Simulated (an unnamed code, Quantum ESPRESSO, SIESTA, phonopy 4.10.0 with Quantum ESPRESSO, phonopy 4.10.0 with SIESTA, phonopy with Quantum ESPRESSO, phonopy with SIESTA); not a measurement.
# AgI (F-43m): converging finite-displacement phonons

Wanted: convergence of finite-displacement phonons of AgI (F-43m).

Calculated with Quantum ESPRESSO 7.5; DFT LDA, scalar-relativistic, plane waves, JTH PAW pseudopotentials (first level).

The database entry behind the starting cell differs from later determinations by our own check (about 0.3 % short), so it need not match the best structure at ambient conditions.

**1. The starting structure**

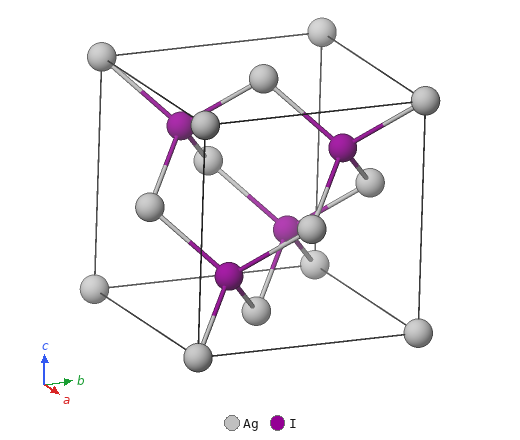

Start, viewed slightly off an axis; silver light grey, iodine purple. This picture shows the conventional cell, with its axes. Bonds to atoms that aren't drawn are left out. Some periodic images of atoms are drawn too.

**2. A probe with smearing**

A cheap run with smearing and empty bands tells whether the crystal has a gap, which sets the smearing width and the k meshes later on.

This step: DFT LDA, scalar-relativistic, plane waves, PAW; PAW set soft_1 (unnamed code).

The input, input.yaml:

```yaml
crystal:
  lattice:
    - [-3.2365, 0.0, 3.2365]
    - [0.0, 3.2365, 3.2365]
    - [-3.2365, 3.2365, 0.0]
  atoms:
    - { symbol: Ag, position: [0.0, 0.0, 0.0] }
    - { symbol: I, position: [0.25, 0.25, 0.25] }
kpoints:
  mp_grid: { grid: [6, 6, 6] }
hamiltonian:
  xc: lda
  pseudopotentials: { kind: paw, paw: { folder: soft_1 }, xc_functional: pbe }
scf:
  occupations: { method: gaussian, width: 0.1 }
output:
  forces: true
  stress: true
  eigenvalues: true
```

The run is started by

```sh
$ dft run input.yaml --threads 2 --pin off --max-ram 5120MiB --backend cpu --events-out ev --progress --plain --runs-dir out
```

Numbers of over 12 decimals in the logs are rounded to 6 here.

Log:

```text
Engine: dft, aarch64-unknown-linux-gnu
Pseudopotentials: kind: paw
Pseudopotential: Ag, paw, valence charge 19, recommended cutoff 420 eV (normal), soft_1/Ag.paw
Pseudopotential: I, paw, valence charge 17, recommended cutoff 420 eV (normal), soft_1/I.paw
Functional definition: SPW92
  exchange = slater_x
  correlation = pw_c
Crystal: 2 atoms, lattice volume = 67.804 Å³
Basis set: ecut = 420 eV, 1363 PW (Γ)
Bands: 22, of which v1, the nominal top of the filled ones, is band 18 counted from 1 (17 counted from 0)
Symmetry: 24 space group operations
Space group: F-43m (ITA 216), of the structure as read, at distance tolerance 4.1e-5 Å
k-points: 16 of 216 (time reversal used)
Non-local potential: Ag, projectors of the file, l = 0: 3, l = 1: 2, l = 2: 2, l = 3: 1
Non-local potential: I, projectors of the file, l = 0: 2, l = 1: 2, l = 2: 2, l = 3: 1
[...]
E_ewald      = -3891.008651
  E_core_change = 1.505998  (= ΣΔE_core)
  E_smearing   = -0.000000  (= −TS)
  E_closure    = -0.000000  (closes the sum)
  Σ components = -14814.409853   (vs F -14814.409853, Δ=0.00e0)
--- Forces (eV/Å), atoms counted from 1 ---
  atom   1  Ag     0.00000000    -0.00000000     0.00000000
  atom   2  I      0.00000000     0.00000000    -0.00000000
  max |Σ_I F_I| component: 1.02e-16 eV/Å
--- Stress (GPa, compression-positive) ---
       -2.056605       0.000000       0.000000
       -0.000000      -2.056605       0.000000
        0.000000       0.000000      -2.056605
  P = ⅓ Tr σ = -2.0566 GPa (-20.566 kbar)
--- Band table (eV; the first three rows and the last of 16) ---
  k-point 0: bands = [... 14 lower, 3.5075, 6.6554, 6.6554, 6.6554, 7.7098, 12.2943, 12.2943, 12.2943]
  k-point 1: bands = [... 14 lower, 3.5019, 5.5610, 6.4619, 6.4619, 8.6544, 11.9989, 12.5778, 12.5778]
  k-point 2: bands = [... 14 lower, 3.5148, 4.2665, 6.0930, 6.0930, 9.1842, 12.7476, 12.8230, 12.8230]
  k-point 15: bands = [... 14 lower, 3.7587, 3.7611, 4.5368, 4.9377, 11.0099, 11.0237, 13.8030, 13.9396]
[key lines of the parts left out:]
SCF converged after 8 iterations
Free energy (F): -14814.409853 eV
Fermi energy:    7.187698 eV
```

The job ended after 2 s (2 threads of Arm Neoverse V1, shared host; peak memory 0.3 GiB; 3.1 s of CPU time).

Worked out from the results:

* pressure: -2.057 GPa
* gap on the k-mesh: 1.054 eV
* volume per atom: 33.90 Å³

A gap of 1.1 eV opens on this mesh, so the crystal is taken as an insulator; the start stands at -2.1 GPa.

**3. Relaxing the cell, Quantum ESPRESSO LDA**

A level has its own equilibrium cell, which is sought here; levels that aren't relaxed below take the first one's cell. Plane waves with JTH PAW potentials: the basis doesn't move with the atoms and converges with the cutoff.

This step: DFT LDA, scalar-relativistic, plane waves, JTH PAW pseudopotentials (Quantum ESPRESSO 7.5).

The input, relax.py:

```python
import os
import numpy as np
from ase.io import read, write
from ase.calculators.espresso import Espresso, EspressoProfile
from ase.constraints import FixSymmetry
from ase.optimize import BFGS
from ase.filters import FrechetCellFilter

def calculator(label):
    return Espresso(profile=EspressoProfile(command='mpirun -n 2 pw.x -nk 2', pseudo_dir=os.path.abspath('pseudo')), directory=label,
                    pseudopotentials={'Ag': 'Ag.upf', 'I': 'I.upf'}, kpts=(6, 6, 6),
                    input_data=dict(ecutwfc=54.0, ecutrho=270.0, occupations='smearing', smearing='gaussian', degauss=0.002, conv_thr=1e-10,
                                    mixing_beta=0.7, electron_maxstep=200, tprnfor=True, tstress=True))

atoms = read('POSCAR')
atoms.set_constraint(FixSymmetry(atoms, symprec=1e-3))
atoms.calc = calculator('relax')
opt = BFGS(FrechetCellFilter(atoms), trajectory='relax.traj')
if not opt.run(fmax=0.002, steps=80):
    raise RuntimeError('relaxation not converged')
print('cell', atoms.cell.cellpar().round(4), 'volume per atom', round(atoms.get_volume() / len(atoms), 4))
```

The input, POSCAR:

```
Ag I 
 1.0000000000000000
    -3.2364999999999999    0.0000000000000000    3.2364999999999999
     0.0000000000000000    3.2364999999999999    3.2364999999999999
    -3.2364999999999999    3.2364999999999999    0.0000000000000000
 Ag  I  
   1   1
Direct
 -0.0000000000000000  0.0000000000000000 -0.0000000000000000
  0.2500000000000000  0.2500000000000000  0.2500000000000000
```

The run is started by

```sh
$ python relax.py
```

Log:

```text
[clock times left out]
Step          Energy          fmax
BFGS:    0    -9698.130242        0.376113
BFGS:    1    -9698.135819        0.318503
BFGS:    2    -9698.148906        0.030625
BFGS:    3    -9698.149030        0.002075
BFGS:    4    -9698.149030        0.000000
cell [ 4.503  4.503  4.503 60.    60.    60.   ] volume per atom 32.2824
```

The steps of the relaxation:

| step | energy less that of the first step (eV) | volume (Å³) |
| --- | --- | --- |
| 1 | 0.0000 | 67.80 |
| 2 | -0.0056 | 67.26 |
| 3 | -0.0187 | 64.33 |
| 4 | -0.0188 | 64.58 |
| 5 | -0.0188 | 64.56 |

| conventional cell, symmetrised | before | after | change |
| --- | --- | --- | --- |
| a (Å) | 6.473 | 6.368 | -1.6 % |
| b (Å) | 6.473 | 6.368 | -1.6 % |
| c (Å) | 6.473 | 6.368 | -1.6 % |
| volume (Å³/atom) | 33.90 | 32.28 | -4.8 % |

The relaxed structure:

```
Ag I
1.0
    -3.18411    0.00000    3.18411
     0.00000    3.18411    3.18411
    -3.18411    3.18411    0.00000
Ag I
1 1
Direct
  0.00000 0.00000 0.00000
  0.25000 0.25000 0.25000
```

Worked out from the results:

* volume per atom: 32.28 Å³

The cutoff is raised for this step, since the stress converges more slowly than the forces and a low one would shrink the cell.

**4. Displaced cells, Quantum ESPRESSO LDA (own cell)**

At the zone centre all cells move alike, so single atoms of the unit cell are moved, by 0.02 Å along the few directions that symmetry leaves unlike. A plane-wave run of another program serves as the yardstick of the series.

The input, forces.py:

```python
import os
import numpy as np
from ase.io import read, write
from ase.calculators.espresso import Espresso, EspressoProfile
from glob import glob

def calculator(label):
    return Espresso(profile=EspressoProfile(command='mpirun -n 2 pw.x -nk 2', pseudo_dir=os.path.abspath('pseudo')), directory=label,
                    pseudopotentials={'Ag': 'Ag.upf', 'I': 'I.upf'}, kpts=(6, 6, 6),
                    input_data=dict(ecutwfc=40.0, ecutrho=200.0, occupations='smearing', smearing='gaussian', degauss=0.002, conv_thr=1e-10,
                                    mixing_beta=0.7, electron_maxstep=200, tprnfor=True, tstress=False))

forces = []
for name in sorted(glob('POSCAR-*')):
    atoms = read(name, format='vasp')
    atoms.calc = calculator(name.replace('POSCAR', 'disp'))
    forces.append(atoms.get_forces())
    print(name, 'energy', round(atoms.get_potential_energy(), 6), 'eV  largest force', round(float(abs(forces[-1]).max()), 5), 'eV/A', flush=True)
np.save('forces.npy', np.array(forces))
```

The input, POSCAR:

```
Ag I 
 1.0000000000000000
    -3.1841124999999999    0.0000000000000000    3.1841124999999999
     0.0000000000000000    3.1841125000000003    3.1841125000000003
    -3.1841125000000003    3.1841125000000008    0.0000000000000000
 Ag  I  
   1   1
Direct
 -0.0000000000000000  0.0000000000000000 -0.0000000000000000
  0.2500000000000000  0.2500000000000000  0.2500000000000000
```

The input, displace.py:

```python
import phonopy
from phonopy.interface.calculator import read_crystal_structure, write_supercells_with_displacements

cell, info = read_crystal_structure('POSCAR', interface_mode='vasp')
ph = phonopy.Phonopy(cell, supercell_matrix=[1, 1, 1], primitive_matrix='P')
ph.generate_displacements(distance=0.02)
write_supercells_with_displacements('vasp', ph.supercell, ph.supercells_with_displacements)
ph.save('phonopy_disp.yaml')
print(len(ph.supercells_with_displacements), 'displaced supercells of', len(ph.supercell), 'atoms')
```

The run is started by

```sh
$ python displace.py
$ python forces.py
```

Log:

```text
POSCAR-001 energy -9698.142222 eV  largest force 0.0436 eV/A
POSCAR-002 energy -9698.142222 eV  largest force 0.04363 eV/A
```

The largest force component is 0.044 eV/Å. The forces are taken at 40 Ry, well under the cutoff of the relaxation, so they carry a larger basis error.

**5. From forces to phonons, Quantum ESPRESSO LDA (own cell)**

Forces over shifts give the constants, symmetry fills in the rest, and the drift of the forces is removed so that the acoustic modes vanish at Γ.

The input, phonons.py:

```python
import numpy as np
import phonopy

ph = phonopy.load('phonopy_disp.yaml', produce_fc=False, is_nac=False)
f = np.load('forces.npy')
ph.forces = f - f.mean(axis=1, keepdims=True)
ph.produce_force_constants()
ph.symmetrize_force_constants()
ph.run_qpoints([[0, 0, 0]])
print('THz', np.round(ph.qpoints.frequencies[0], 3))
ph.set_irreps([0, 0, 0], degeneracy_tolerance=0.05)
ph.show_irreps()
```

The run is started by

```sh
$ python phonons.py
```

Log:

```text
THz [-0.    -0.     0.     3.595  3.595  3.595]

-------------------------------
  Irreducible representations
-------------------------------
q-point: [0. 0. 0.]
Point group: -43m
Point group at q-point: -43m

Original rotation matrices:

     1         2         3         4         5         6
 --------  --------  --------  --------  --------  --------
  1  0  0  -1 -1 -1   0  1  0   0  0  1   0  0  1   1  0  0
  0  1  0   0  0  1   1  0  0  -1 -1 -1  -1 -1 -1   0  1  0
  0  0  1   1  0  0  -1 -1 -1   0  1  0   1  0  0  -1 -1 -1

     7         8         9        10        11        12
 --------  --------  --------  --------  --------  --------
 -1 -1 -1   0  1  0   0  0  1   1  0  0  -1 -1 -1   0  1  0
  0  0  1   1  0  0   0  1  0   0  0  1   1  0  0  -1 -1 -1
  0  1  0   0  0  1  -1 -1 -1   0  1  0   0  0  1   1  0  0

    13        14        15        16        17        18
 --------  --------  --------  --------  --------  --------
  1  0  0  -1 -1 -1   0  1  0   0  0  1  -1 -1 -1   0  1  0
 -1 -1 -1   0  1  0   0  0  1   1  0  0   0  1  0   0  0  1
  0  1  0   0  0  1   1  0  0  -1 -1 -1   1  0  0  -1 -1 -1

    19        20        21        22        23        24
 --------  --------  --------  --------  --------  --------
  0  0  1   1  0  0   0  1  0   0  0  1   1  0  0  -1 -1 -1
  1  0  0  -1 -1 -1  -1 -1 -1   0  1  0   0  0  1   1  0  0
  0  1  0   0  0  1   0  0  1   1  0  0  -1 -1 -1   0  1  0

Transformation matrix:

-0.500  0.000 -0.500
 0.000  0.500  0.500
 0.500  0.500  0.000

Rotation matrices after transformation matrix:

     E        S4        C2        S4        C2        sgd
 --------  --------  --------  --------  --------  --------
  1  0  0   0  1  0  -1  0  0   0 -1  0   1  0  0   0  1  0
  0  1  0  -1  0  0   0 -1  0   1  0  0   0 -1  0   1  0  0
  0  0  1   0  0 -1   0  0  1   0  0 -1   0  0 -1   0  0  1

    C2        sgd       C3        sgd       C3        S4
 --------  --------  --------  --------  --------  --------
 -1  0  0   0 -1  0   0  0  1   0  0 -1   0  0  1   0  0 -1
  0  1  0  -1  0  0   1  0  0   0  1  0  -1  0  0   0 -1  0
  0  0 -1   0  0  1   0  1  0  -1  0  0   0 -1  0   1  0  0

    C3        sgd       C3        S4        C3        S4
 --------  --------  --------  --------  --------  --------
  0  0 -1   0  0  1   0  0 -1   0  0  1   0  1  0  -1  0  0
  1  0  0   0  1  0  -1  0  0   0 -1  0   0  0  1   0  0 -1
  0 -1  0   1  0  0   0  1  0  -1  0  0   1  0  0   0  1  0

    C3        sgd       C3        sgd       C3        S4
 --------  --------  --------  --------  --------  --------
  0 -1  0   1  0  0   0 -1  0   1  0  0   0  1  0  -1  0  0
  0  0  1   0  0 -1   0  0 -1   0  0  1   0  0 -1   0  0  1
 -1  0  0   0 -1  0   1  0  0   0  1  0  -1  0  0   0 -1  0

Character table:

  1 (  -0.000): T2
    ( 3,   0.0) ( 1, 180.0) ( 1, 180.0) ( 1, 180.0) ( 1, 180.0) ( 1,   0.0)
    ( 1, 180.0) ( 1,   0.0) ( 0,   0.0) ( 1,   0.0) ( 0,   0.0) ( 1, 180.0)
    ( 0,   0.0) ( 1,   0.0) ( 0,   0.0) ( 1, 180.0) ( 0,   0.0) ( 1, 180.0)
    ( 0,   0.0) ( 1,   0.0) ( 0,   0.0) ( 1,   0.0) ( 0,   0.0) ( 1, 180.0)

  4 (   3.595): T2
    ( 3,   0.0) ( 1, 180.0) ( 1, 180.0) ( 1, 180.0) ( 1, 180.0) ( 1,   0.0)
    ( 1, 180.0) ( 1,   0.0) ( 0,   0.0) ( 1,   0.0) ( 0,   0.0) ( 1, 180.0)
    ( 0,   0.0) ( 1,   0.0) ( 0,   0.0) ( 1, 180.0) ( 0,   0.0) ( 1, 180.0)
    ( 0,   0.0) ( 1,   0.0) ( 0,   0.0) ( 1,   0.0) ( 0,   0.0) ( 1, 180.0)
```

Worked out from the results:

- highest optical zone-centre mode (no LO-TO term): 119.9 cm⁻¹
- lowest optical zone-centre mode: 119.9 cm⁻¹

No LO-TO term; unit eigenvectors of the mass-weighted matrix. Modes at Γ, with each element's share of the kinetic energy:

| mode | frequency (cm⁻¹) | symmetry | Ag % | I % |
| --- | --- | --- | --- | --- |
| 1 | 0.0 | T2 | 46 | 54 |
| 2 | 0.0 | T2 | 46 | 54 |
| 3 | 0.0 | T2 | 46 | 54 |
| 4 | 119.9 | T2 | 54 | 46 |
| 5 | 119.9 | T2 | 54 | 46 |
| 6 | 119.9 | T2 | 54 | 46 |

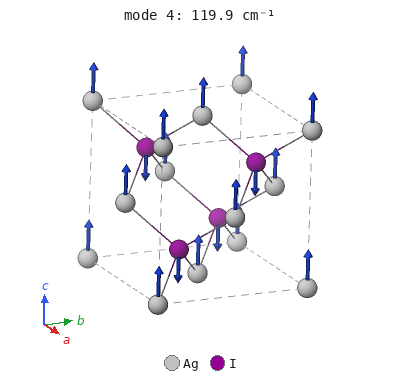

Displacement patterns of mode 4 at Γ; arrows are exaggerated. Bonds to atoms that aren't drawn are left out. Some periodic images of atoms are drawn too.

The lowest optical mode at Γ lies at 120 cm⁻¹.

**6. Displaced cells, k mesh 8×8×8**

Forces are sums over the zone, so the k mesh is scanned at a fixed cell. Strictly confined atomic orbitals (SZ) keep the basis small; forces then carry an error of the basis and a ripple from the real-space grid.

This step: DFT LDA, numerical atomic orbitals (SZ), PseudoDojo norm-conserving pseudopotentials converted to PSML (SIESTA 5.4.2).

The input, forces.py:

```python
import os
import numpy as np
from ase.io import read, write
from ase.units import Rydberg
from ase.calculators.siesta import Siesta
from ase.calculators.siesta.parameters import Species
from glob import glob

def calculator(label):
    return Siesta(label='siesta', directory=label, command='mpirun -n 2 siesta < PREFIX.fdf > PREFIX.out', xc='PW92', basis_set='SZ',
                  energy_shift=0.002 * Rydberg, mesh_cutoff=800 * Rydberg, spin='non-polarized', pseudo_path=os.path.abspath('pseudo'), symlink_pseudos=True,
                  species=[Species(symbol=e, basis_set='SZ', pseudopotential=e + '.psml') for e in ['Ag', 'I']],
                  fdf_arguments={'kgrid.MonkhorstPack': ['8 0 0 0.0', '0 8 0 0.0', '0 0 8 0.0'], 'SCF.DM.Tolerance': 1e-6, 'MaxSCFIterations': 200, 'SCF.MustConverge': True,
                                 'ElectronicTemperature': '0.01 eV', 'SCF.Mixer.Weight': 0.2, 'SCF.Mixer.History': 8, 'Diag.ParallelOverK': True,
                                 'Grid.CellSampling': ['0.5 0.5 0.0', '0.5 0.0 0.5', '0.0 0.5 0.5']})

forces = []
for name in sorted(glob('POSCAR-*')):
    atoms = read(name, format='vasp')
    atoms.calc = calculator(name.replace('POSCAR', 'disp'))
    forces.append(atoms.get_forces())
    print(name, 'energy', round(atoms.get_potential_energy(), 6), 'eV  largest force', round(float(abs(forces[-1]).max()), 5), 'eV/A', flush=True)
np.save('forces.npy', np.array(forces))
```

POSCAR is that of step 4.

displace.py is that of step 4.

The run is started by

```sh
$ python displace.py
$ python forces.py
```

Log:

```text
POSCAR-001 energy -4569.420696 eV  largest force 0.05664 eV/A
POSCAR-002 energy -4569.420696 eV  largest force 0.05661 eV/A
```

The largest force component is 0.057 eV/Å.

**7. Force constants by phonopy, k mesh 8×8×8**

phonons.py is that of step 5.

The run is started by

```sh
$ python phonons.py
```

Log:

```text
THz [-0.     0.     0.     4.095  4.095  4.095]

-------------------------------
  Irreducible representations
-------------------------------
q-point: [0. 0. 0.]
Point group: -43m
Point group at q-point: -43m

Original rotation matrices:

     1         2         3         4         5         6
 --------  --------  --------  --------  --------  --------
  1  0  0  -1 -1 -1   0  1  0   0  0  1   0  0  1   1  0  0
  0  1  0   0  0  1   1  0  0  -1 -1 -1  -1 -1 -1   0  1  0
  0  0  1   1  0  0  -1 -1 -1   0  1  0   1  0  0  -1 -1 -1

     7         8         9        10        11        12
 --------  --------  --------  --------  --------  --------
[...]
13        14        15        16        17        18
 --------  --------  --------  --------  --------  --------
[...]
19        20        21        22        23        24
[...]
Transformation matrix:

-0.500  0.000 -0.500
 0.000  0.500  0.500
 0.500  0.500  0.000

Rotation matrices after transformation matrix:

     E        S4        C2        S4        C2        sgd
[...]
C2        sgd       C3        sgd       C3        S4
[...]
C3        sgd       C3        S4        C3        S4
 --------  --------  --------  --------  --------  --------
[...]
C3        sgd       C3        sgd       C3        S4
 --------  --------  --------  --------  --------  --------
[...]
0  0  1   0  0 -1   0  0 -1   0  0  1   0  0 -1   0  0  1
 -1  0  0   0 -1  0   1  0  0   0  1  0  -1  0  0   0 -1  0

Character table:

  1 (  -0.000): T2
    ( 3,   0.0) ( 1, 180.0) ( 1, 180.0) ( 1, 180.0) ( 1, 180.0) ( 1,   0.0)
    ( 1, 180.0) ( 1,   0.0) ( 0,   0.0) ( 1,   0.0) ( 0,   0.0) ( 1, 180.0)
    ( 0,   0.0) ( 1,   0.0) ( 0,   0.0) ( 1, 180.0) ( 0,   0.0) ( 1, 180.0)
[...]
4 (   4.095): T2
[...]
( 0,   0.0) ( 1,   0.0) ( 0,   0.0) ( 1, 180.0) ( 0,   0.0) ( 1, 180.0)
    ( 0,   0.0) ( 1,   0.0) ( 0,   0.0) ( 1,   0.0) ( 0,   0.0) ( 1, 180.0)
```

The highest optical mode goes from 120 cm⁻¹ in the first run to 137 cm⁻¹ in the same cell.

**8. The two compared: Quantum ESPRESSO LDA JTH PAW 40 (own cell) and SIESTA LDA SZ, k 8x8x8**

Both runs label their modes, so like is set beside like.

Numbers from this step:

- root-mean-square difference: 16.65 cm⁻¹
- largest difference: 16.65 cm⁻¹

Optical modes, paired by symmetry label. Frequencies side by side, by row:

| q (reciprocal lattice) | mode | Quantum ESPRESSO LDA JTH PAW 40 (own cell) (cm⁻¹) | SIESTA LDA SZ, k 8x8x8 (cm⁻¹) |
| --- | --- | --- | --- |
| 0 0 0 | 4 | 119.9 | 136.6 |
| 0 0 0 | 5 | 119.9 | 136.6 |
| 0 0 0 | 6 | 119.9 | 136.6 |

The largest difference on the solved modes is 16.6 cm⁻¹, 14 % of the first level's highest frequency, on a mode that goes from 120 to 137 cm⁻¹.

**9. Forces on displaced atoms, k mesh 2×2×2**

forces.py: that of step 6 with these lines changed.

```diff
@@ -12,3 +12,3 @@
                   species=[Species(symbol=e, basis_set='SZ', pseudopotential=e + '.psml') for e in ['Ag', 'I']],
-                  fdf_arguments={'kgrid.MonkhorstPack': ['8 0 0 0.0', '0 8 0 0.0', '0 0 8 0.0'], 'SCF.DM.Tolerance': 1e-6, 'MaxSCFIterations': 200, 'SCF.MustConverge': True,
+                  fdf_arguments={'kgrid.MonkhorstPack': ['2 0 0 0.0', '0 2 0 0.0', '0 0 2 0.0'], 'SCF.DM.Tolerance': 1e-6, 'MaxSCFIterations': 200, 'SCF.MustConverge': True,
                                  'ElectronicTemperature': '0.01 eV', 'SCF.Mixer.Weight': 0.2, 'SCF.Mixer.History': 8, 'Diag.ParallelOverK': True,
```

POSCAR is that of step 6.

displace.py is that of step 6.

The run is started by

```sh
$ python displace.py
$ python forces.py
```

Log:

```text
POSCAR-001 energy -4568.830223 eV  largest force 0.05557 eV/A
POSCAR-002 energy -4568.830224 eV  largest force 0.05548 eV/A
```

The largest force component is 0.056 eV/Å.

(Part 1 of 2 ends here.)

[Host names and launcher messages were left out of these logs when they were recorded.]

[Logs are printed without paths, hosts, clocks, repeated set-up lines and the standing remarks that a program may print on its own settings, such as how far it seeks lower states.]

[Hosts, paths, dates, database ids (printed as entryN), source tags and the programs' standing remarks are cut or masked in the printed files.]
